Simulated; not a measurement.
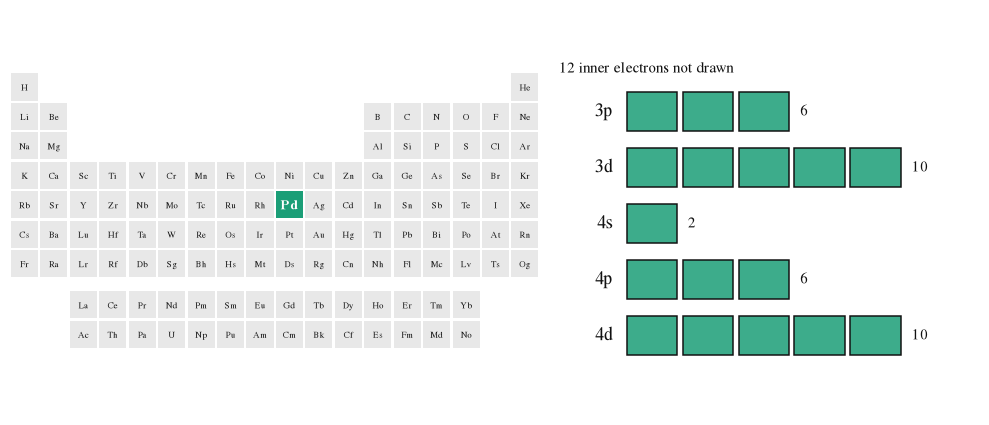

*Left, the place of palladium in the periodic table; right, the outer shells as the input fills them: a box for each of the 2l + 1 orbitals, shaded by the share of the shell that is filled, with the electron count at the right.*

Atomic calculation, with input and output: Pd

- system: a free Pd atom in the configuration [Kr] 4d10.
- method: scalar-relativistic Kohn-Sham, PW91, spin-unpolarised, spherical densities, point nucleus (the in-house radial solver)

## The input
```
Z 46
configuration [Kr] 4d10
relativity scalar-relativistic
functional pw91,pw91
spin unpolarised
nucleus point
c 137.035999084
```

Energies in input and log are in hartree, lengths in bohr.

The run was one of a batch that the task file lists, launched with:
```bash
python <driver script> task.json out
```

## The program's output
```
1s      1   2.0000        -888.21674169
2s      1   2.0000        -129.68277726
2p      1   6.0000        -116.27751487
3s      1   2.0000         -23.37740615
3p      1   6.0000         -18.97096895
3d      1  10.0000         -11.96878802
4s      1   2.0000          -3.13860637
4p      1   6.0000          -1.88404395
4d      1  10.0000          -0.15109567
Etot -5046.6963953504555
Ekin 5234.661380229282
Encl -12194.383168483957
Eh 2057.7540116543496
Exc -144.7286187501302
err 1.3764244979106347e-09
it 16
```

## Orbitals

| orbital | occupation | energy (eV) | ⟨r⟩ (bohr) | outer maximum (bohr) |
| --- | --- | --- | --- | --- |
| 1s | 2 | −24169.6 | 0.03185 | 0.0207 |
| 2s | 2 | −3528.8 | 0.1383 | 0.117 |
| 2p | 6 | −3164.1 | 0.1206 | 0.0934 |
| 3s | 2 | −636.132 | 0.3793 | 0.342 |
| 3p | 6 | −516.226 | 0.3787 | 0.335 |
| 3d | 10 | −325.687 | 0.3576 | 0.282 |
| 4s | 2 | −85.406 | 0.9465 | 0.851 |
| 4p | 6 | −51.267 | 1.044 | 0.910 |
| 4d | 10 | −4.112 | 1.590 | 1.10 |

## Slater integrals of the outer shells (hartree)

| integral | value |
| --- | --- |
| F0(4d,4d) | 0.5836 |
| F2(4d,4d) | 0.2776 |
| F4(4d,4d) | 0.1777 |
| F0(4d,4p) | 0.6902 |
| F2(4d,4p) | 0.3239 |
| G1(4d,4p) | 0.4010 |
| G3(4d,4p) | 0.2425 |
| F0(4d,4s) | 0.7117 |
| G2(4d,4s) | 0.2879 |
| F0(4d,3d) | 0.8212 |
| F2(4d,3d) | 0.1432 |
| F4(4d,3d) | 0.0613 |
| G0(4d,3d) | 0.0439 |
| G2(4d,3d) | 0.0504 |
| G4(4d,3d) | 0.0382 |
| F0(4p,4p) | 0.8629 |
| F2(4p,4p) | 0.4510 |
| F0(4p,4s) | 0.9030 |
| G1(4p,4s) | 0.6111 |
| F0(4p,3d) | 1.1219 |

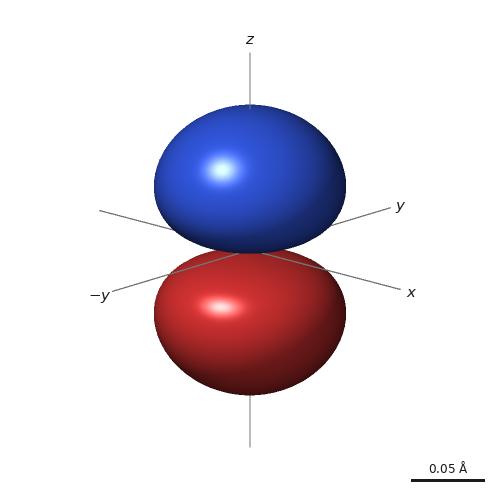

*One occupied orbital is shown. The surface of constant |ψ| that holds about 80 % of the electron is drawn, blue where ψ is positive and red where it is negative. The radial function comes from the spherical calculation and is multiplied by a real spherical harmonic; the overall sign is chosen so that the largest lobe of P(r) is positive; at the scalar-relativistic level it is the large component.*

It is 2p(z). It has the nodal plane xy and no radial node. The maximum of P² lies at 0.0934 bohr, ⟨r⟩ = 0.121 bohr, 90 % of the charge lies within 0.196 bohr, and the eigenvalue is −3164 eV, with 6 electrons in the shell.

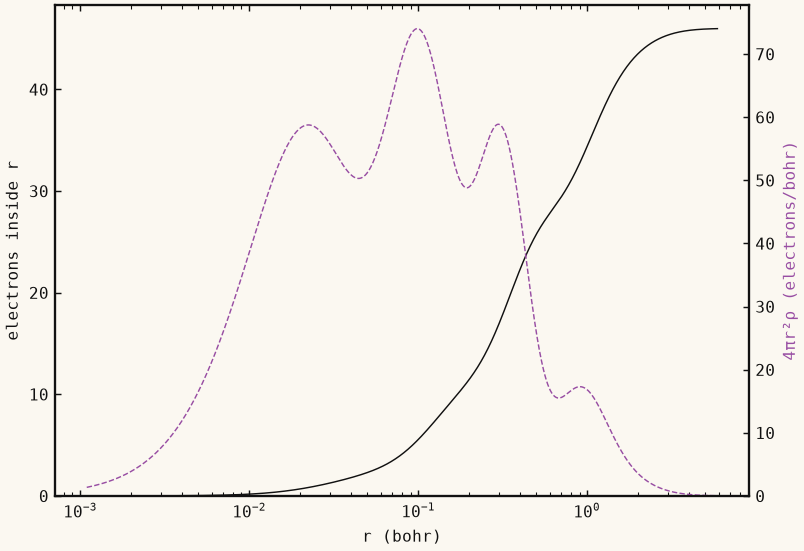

*The number of electrons inside radius r (solid) and the radial density 4πr²ρ (dashed).*

The count levels off at 46 electrons. Half of them lie within 0.417 bohr, 90 % within 1.58 bohr and 99 % within 3.28 bohr. The radial density has minima at 0.0444, 0.193 and 0.679 bohr, where the count stands at 2.0, 11.1 and 29.1; these part the shells that the density resolves.

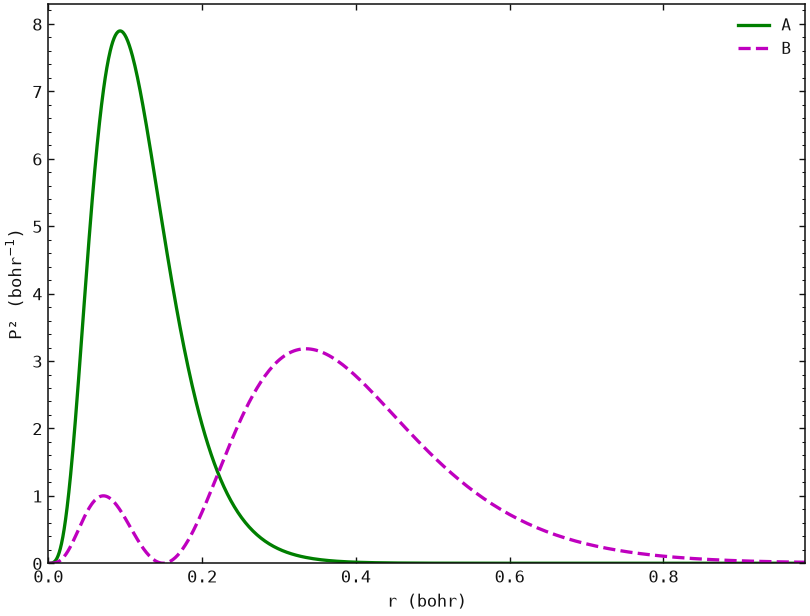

*The radial probability densities P² of 2p and 3p.*

A is 2p; B is 3p. 2p: outer maximum at 0.0934 bohr, ⟨r⟩ = 0.121 bohr, 0 nodes, eigenvalue −3164 eV; 3p: outer maximum at 0.335 bohr, ⟨r⟩ = 0.379 bohr, 1 node, eigenvalue −516.2 eV.

## Summary

- outcome: converged
- total energy: −5046.6964 hartree
- kinetic energy: 5234.6614 hartree
- electron–nucleus energy: −12194.3832 hartree
- Hartree energy: 2057.7540 hartree
- exchange–correlation energy: −144.728619 hartree
- radius at density 0.001 e/bohr³: 4.07 bohr
- SCF iterations: 16
- hardware: 1 thread of Arm Neoverse V2, 23 GiB of memory available, shared host

Timing: the run behind this took 0.12 s of wall time on one thread of Arm Neoverse V2. The machine was shared with other jobs, which can slow a run.
